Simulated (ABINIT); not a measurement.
TaAlO4 (Cmmm), treated twice.

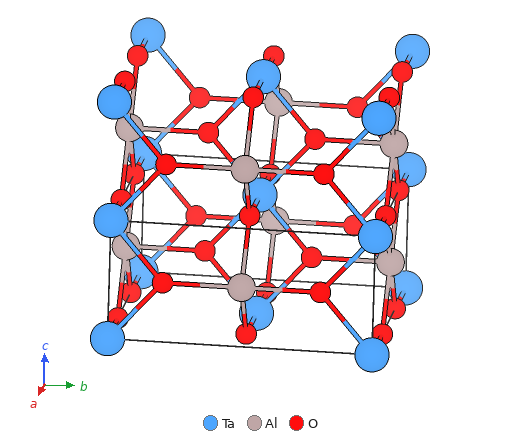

The structure (tantalum blue, aluminium light grey, oxygen red). 1×1×2 conventional cells are drawn. Some periodic images of atoms are drawn too.

It takes space group Cmmm (No. 65, orthorhombic). Conventional cell: a = 6.449 Å, b = 6.560 Å, c = 3.014 Å, α = 90.00°, β = 90.00°, γ = 90.00°. Nearest to Ta lie 6 O at 1.99 to 2.00 Å. Al has 6 O at 1.95 to 1.96 Å nearest. Nearest to O lie 2 Al at 1.95 Å and 1 Ta at 1.99 Å. Nearest to O lie 1 Al at 1.96 Å and 2 Ta at 2.00 Å. Farther neighbours and most contacts between anions are not listed.

```xyz
6
Lattice="3.2244 -3.2800 0.0000 3.2244 3.2800 0.0000 0.0000 0.0000 3.0139" Properties=species:S:1:pos:R:3 pbc="T T T"
Ta    0.0000    0.0000    0.0000
Al    3.2244    0.0000    1.5070
O     4.4612    0.0000    0.0000
O     3.2244   -1.9577    1.5070
O     3.2244    1.9577    1.5070
O     1.9875    0.0000    0.0000
```

The cell and positions are those that the Materials Project relaxed with its own functionals (PBE, PBE+U or r2SCAN), kept fixed. Spin-orbit coupling is left out unless a run names it.

The first (ABINIT, G0W0 on LDA, norm-conserving files, 2×2×4 mesh, 62 bands, screening to 106.1 eV, Godby-Needs plasmon pole) moved the gap on the mesh from 1.72 eV to 3.64 eV.

What gap does the second give (ABINIT, evGW on LDA, norm-conserving files, 2×2×4 mesh, 62 bands, screening to 106.1 eV, Godby-Needs plasmon pole, carried to self-consistency)?

4.46 eV, that is +0.82 eV from the first. Updating W too weakens the screening and widens the gap further.

The 2×2×4 mesh is coarse for this cell, which bears on the long-range parts of exchange and screening.

In the updated screening the q = 0 part is built from Kohn-Sham bands under a rigid shift, the other q from the quasiparticle levels.

Wall times in the study that this comes from, which may hold more runs than are used here (ABINIT, LDA, TaAlO4, 6 atoms, cutoff 36 Ha), all on 8 MPI ranks of Arm Neoverse V1, shared host:

| run | k-mesh | bands | screening cutoff | frequencies | runs | wall time |
| --- | --- | --- | --- | --- | --- | --- |
| SCF | 4×4×6 | – | – | – | 1 | 26 s |
| states at fixed density | 2×2×4 | 68 | – | – | 1 | 19 s |
| screening | 2×2×4 | 62 | 3.9 Ha | plasmon pole | 1 | 14 s |
| G0W0 self-energy | 2×2×4 | 62 | 3.9 Ha | plasmon pole | 1 | 3.8 s |
| screening, one cycle | 2×2×4 | 62 | 3.9 Ha | plasmon pole | 6 | 8.3 to 8.9 s each |
| evGW self-energy, one cycle | 2×2×4 | 62 | 3.9 Ha | plasmon pole | 3 | 29 s each |

Each time is that of one step. Some steps read the files of earlier runs, which need not all be listed here.

[Paths, hosts, dates, memory and timing lines, banners, echoed tables and standing remarks are left out of the program output.]

[Logs are printed without paths, hosts, clocks, repeated set-up lines and the standing remarks that a program may print on its own settings, such as how far it seeks lower states.]

[Runs of the session that timed out or met a known fault of the program may be left out.]

[Hosts, paths, dates, database ids (printed as entryN), source tags and the programs' standing remarks are cut or masked in the printed files.]

[G0W0 gaps are taken among the corrected bands and points alone; a level outside them can change the order at an edge.]

[Where the unnamed code stands beside ABINIT at settings called matched, ABINIT's density can come from a denser mesh and the files from another edition; pairs whose starting gaps differed by over 0.03 eV were left out, so agreement reads better than it is.]
